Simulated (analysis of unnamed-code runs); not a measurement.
# Gap states of As_O(2) in a monolayer of As₂O₃

As on an O site (As_O(2)) in a single layer of As₂O₃, cut from the P2₁/c crystal, in a cell of 60 atoms before the defect (PBE). Dots mark filled levels, one electron each. The number in brackets tells inequivalent sites apart, in the order of the run's input.

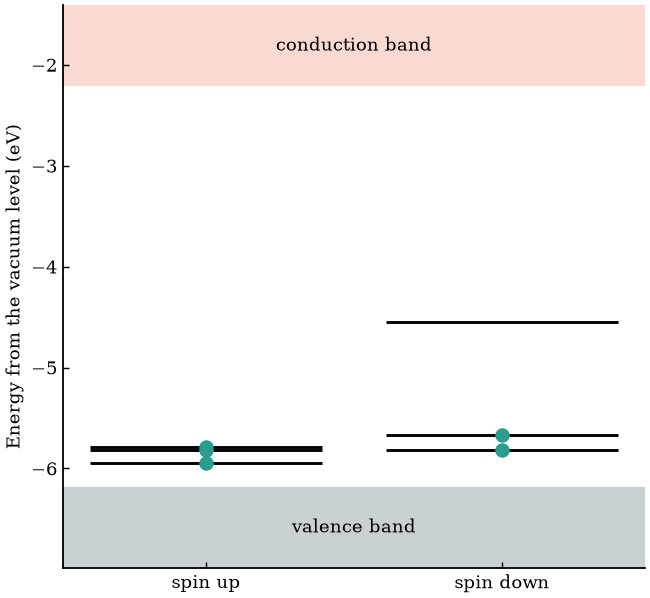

The host's gap runs from 6.19 to 2.21 eV below the vacuum, so it is 3.98 eV wide. PBE makes the gap too small as a rule. More than 0.15 eV from its edges the defect has five filled levels, 0.24 eV (spin up), 0.37 eV (spin down), 0.37 eV (spin up), 0.40 eV (spin up) and 0.52 eV (spin down) above the valence edge, and one empty one, 1.64 eV (spin down) above the valence edge. With a total moment of 1 μB the two spins have different levels. The neutral defect costs 1.83 eV under As-rich and 6.80 eV under O-rich conditions. Only a total moment of 1 μB was run, so a state with another moment may lie lower. Three more levels (three empty) lie closer to the band edges and are left out, since in such a cell they can't be told from the host's. The layer was cut from the bulk crystal; whether it can stand alone isn't tested. These are one-particle levels of the neutral defect at the zone centre; they show where charge could go, not at which Fermi level the charge changes.

Values given without a source come from calculations.

Wall times in the study that this comes from, which may hold more runs than are used here (cutoff 420 eV), all on 8 threads of Arm Neoverse N1, shared host:

| run | level | formula | atoms | charge | k-mesh | wall time |
| --- | --- | --- | --- | --- | --- | --- |
| cell relaxation | PBE | As2O3 | 10 | 0 | 4×7×1 | 2.6 min |
| SCF | PBE | As2O3 | 60 | 0 | 1×1×1 | 21 s |
| relaxation of atoms | PBE | As2O3 | 60 | 0 | 1×1×1 | 2.3 min |
| SCF and bands | PBE | As2O3 | 10 | 0 | 2×3×1 | 61 s |
| relaxation of atoms | PBE, spin-polarised | As5O7 | 60 | 0 | 1×1×1 | 17 min |
| relaxation of atoms | PBE | As5O7 | 60 | +1 | 1×1×1 | 12 min |
| SCF | PBE, spin-polarised | As5O7 | 60 | 0 | 1×1×1 | 5 min |
| SCF and DOS | PBE | As5O7 | 60 | +1 | 1×1×1 | 1.7 min |
